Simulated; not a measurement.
**HfNiS4: one candidate of a structure search**

Aim: relax a trial structure of HfNiS4 and see where it ends.

Computed with an electronic-structure code (DFT PBE, scalar-relativistic, plane waves, PAW, unless a step's input says otherwise).

## 1. The starting structure

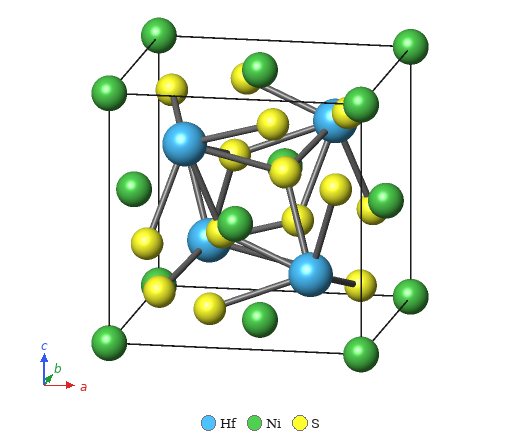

Start, viewed slightly off an axis; hafnium blue, nickel green, sulfur yellow. Atoms on the faces are drawn again on the opposite ones. The cell drawn here is the conventional one.

Structure file:

```cif
data_structure
_symmetry_space_group_name_H-M 'F-43m'
_symmetry_Int_Tables_number 216
_cell_length_a 7.7695
_cell_length_b 7.7695
_cell_length_c 7.7695
_cell_angle_alpha 90.000
_cell_angle_beta 90.000
_cell_angle_gamma 90.000
_cell_volume 469.00
loop_
_atom_site_label
_atom_site_type_symbol
_atom_site_symmetry_multiplicity
_atom_site_Wyckoff_symbol
_atom_site_fract_x
_atom_site_fract_y
_atom_site_fract_z
_atom_site_occupancy
Hf1 Hf 4 d 0.25000 0.25000 0.75000 1
Ni1 Ni 4 a 0.00000 0.00000 0.00000 1
S1 S 16 e 0.62533 0.12533 0.87467 1
```

Recipe of the guess: species swapped into a database cell of ErInCo4 (F-43m, No. 216), with Hf on the Er sites, Ni on the In sites and S on the Co sites. Lengths come from tabulated atomic sizes and are only a guess.

## 2. Probe: one point on a coarse mesh

Contents of input.yaml:

```yaml
crystal:
  lattice:
    - [0.0, 3.88474007, 3.88474007]
    - [3.88474007, 0.0, 3.88474007]
    - [3.88474007, 3.88474007, 0.0]
  atoms:
    - { symbol: Hf, position: [0.25, 0.25, 0.25] }
    - { symbol: Ni, position: [0.0, 0.0, 0.0], spin: 2.0 }
    - { symbol: S, position: [0.12400705, 0.62533098, 0.62533098] }
    - { symbol: S, position: [0.62533098, 0.12400705, 0.62533098] }
    - { symbol: S, position: [0.62533098, 0.62533098, 0.12400705] }
    - { symbol: S, position: [0.62533098, 0.62533098, 0.62533098] }
basis:
  ecutwfc: 420
kpoints:
  mp_grid: { grid: [4, 4, 4] }
hamiltonian:
  xc: pbe
scf:
  occupations: { method: gaussian, width: 0.1 }
  lower_state_search: "off"
output:
  forces: true
  stress: true
  eigenvalues: true
  populations: true
magnetization:
  spin_polarized: true
```

The run is started by

```bash
> dft run input.yaml --threads 1 --pin off --max-ram 2560MiB --backend cpu --events-out ev --progress --plain --runs-dir out
```

The program printed (excerpt; [...] marks lines left out):

```text
[...]
SCF converged after 35 iterations
Magnetization: 1.0703 μB (34.5352 up, 33.4648 down)
Absolute magnetization: 1.0882 μB (∫|ρ↑−ρ↓|, with the PAW one-centre terms)
Spin contamination: 0.0400 ħ² per cell (⟨S²⟩ above its minimum at these occupations)
Per-site moments (μB) at R_I (Å): [(-0.00782874682217644, 1.3290067913407662), (0.6626586165667168, 1.3283671239727044), (0.08208832904039244, 1.1301066855549222), (0.0820883290403924, 1.1301066855549222), (0.08208832904039255, 1.1301066855549222), (0.08208832904039237, 1.1301066855549222)]
Free energy (F): -25163.883153 eV
[...]
E sigma→0 (E₀):  -25163.859815 eV
Entropy (-TS):   -0.046675 eV (-7.779 meV/atom)
[...]
  atom   4  S     -0.01470753     0.01470753    -0.01470753
  atom   5  S     -0.01470753    -0.01470753     0.01470753
  atom   6  S      0.01470753     0.01470753     0.01470753
[...]
--- Stress (GPa, compression-positive) ---
      -10.807565      -0.000000       0.000000
       -0.000000     -10.807565      -0.000000
        0.000000      -0.000000     -10.807565
  P = ⅓ Tr σ = -10.8076 GPa (-108.076 kbar)
--- Band table (eV; the first three rows and the last of 16) ---
[...]
--- Löwdin populations: 6 sites ---
  site symbol       q [e]    m [muB]
     0     Hf     25.3204    -0.0026
     1     Ni     17.6611     0.6836
     2      S      6.1323     0.0965
     3      S      6.1323     0.0965
     4      S      6.1323     0.0965
     5      S      6.1323     0.0965
  spilling = 0.007198 (of n_electrons = 68.000000)
```

It took 24 s on 1 thread of Arm Neoverse V1, shared host; peak memory 0.4 GiB.

Per atom:

```tsv
atom	moment in the atom's sphere (μB)	Löwdin electrons
Hf1	-0.01	25.32
Ni2	0.66	17.66
S3	0.08	6.13
S4	0.08	6.13
S5	0.08	6.13
S6	0.08	6.13
```

The Löwdin counts miss 0.49 of the 68 electrons, which the atomic orbitals do not span, so they are no charges.

Read-out: pressure -10.8 GPa, largest force 0.03 eV/Å, gap on this mesh none (metal). A cheap, loose relaxation comes first.

(Part 1 of 3 ends here.)
